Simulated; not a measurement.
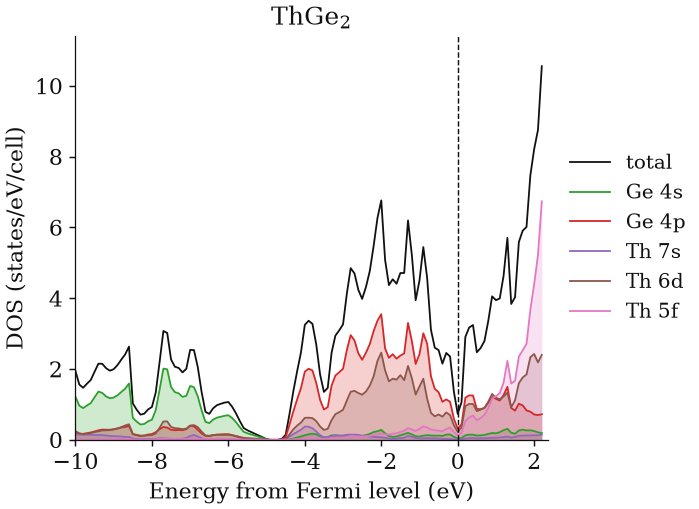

Density of states. Energies are counted from the Fermi level. The partial curves are projected on Löwdin-orthogonalised atomic shells.

The material is ThGe₂, space group Cmmm, 6 atoms in the cell, ThGe2 type; a = 8.60 Å, b = 8.60 Å, c = 4.17 Å, α = 90.00°, β = 90.00°, γ = 152.66°.

Computed with an electronic-structure code: DFT PBE+U by linear response, scalar-relativistic, plane waves, PAW, no spin polarisation, 6×6×6 k mesh.

Question: Metal or insulator, and how many states lie at the Fermi level?

Answer: It is a metal. The density of states at the Fermi level isn't well fixed here: it changes fast, and within 0.3 eV it runs from 0.73 to 3.2 per eV and cell.

Spin-orbit coupling is left out, which matters for Th.

The run behind this (6 atoms in its input) took 1.7 min on 8 threads of Arm Neoverse V1, with a peak memory of 1.9 GiB. The host was shared, and the program was a development build.
